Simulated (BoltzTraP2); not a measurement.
# CuRhO₂: Seebeck coefficient across the gap

CuRhO₂ (space group R3̄m, No. 166), a = 3.044 Å and c = 16.719 Å. Bands from the unnamed code with LDA, interpolated and summed by BoltzTraP2 with a constant relaxation time.

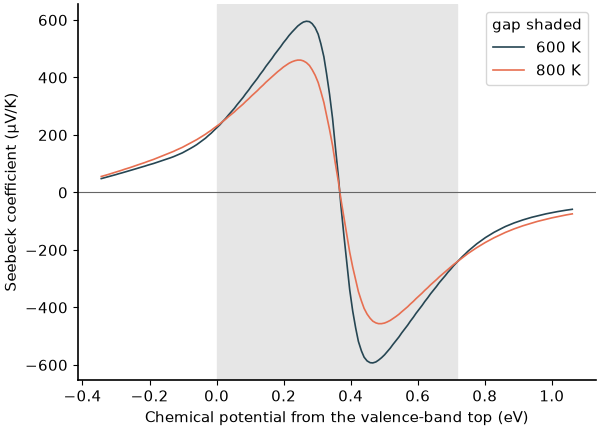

At 600 K S reaches 596 µV/K on the hole side of the gap and −593 µV/K on the electron side. It passes through zero at 0.37 eV, where the parts of holes and electrons cancel, close to the middle of the gap. The rule of Goldsmid and Sharp, E_g ≈ 2e|S|T at the largest |S|, gives 0.71 eV; the gap of these bands is 0.72 eV. LDA tends to make gaps too small, and the peaks with them.

Values given without a source come from calculations.

Measured cost of this study's runs, whether or not they are used above (LDA, CuRhO2, 4 atoms), all on 2 threads of AMD EPYC 9R45 (Zen 5), shared host:

| program | run | k-mesh | cutoff | dense mesh | wall time |
| --- | --- | --- | --- | --- | --- |
| unnamed code | cell relaxation | 12×12×12 | 420 eV | – | 11 s |
| unnamed code | SCF, dense-mesh levels and bands, from a saved state | 12×12×12 | 420 eV | 18×18×18 | 5.7 s |
| BoltzTraP2 | BoltzTraP2 interpolation and integration | – | – | 18×18×18 | 4.2 s |
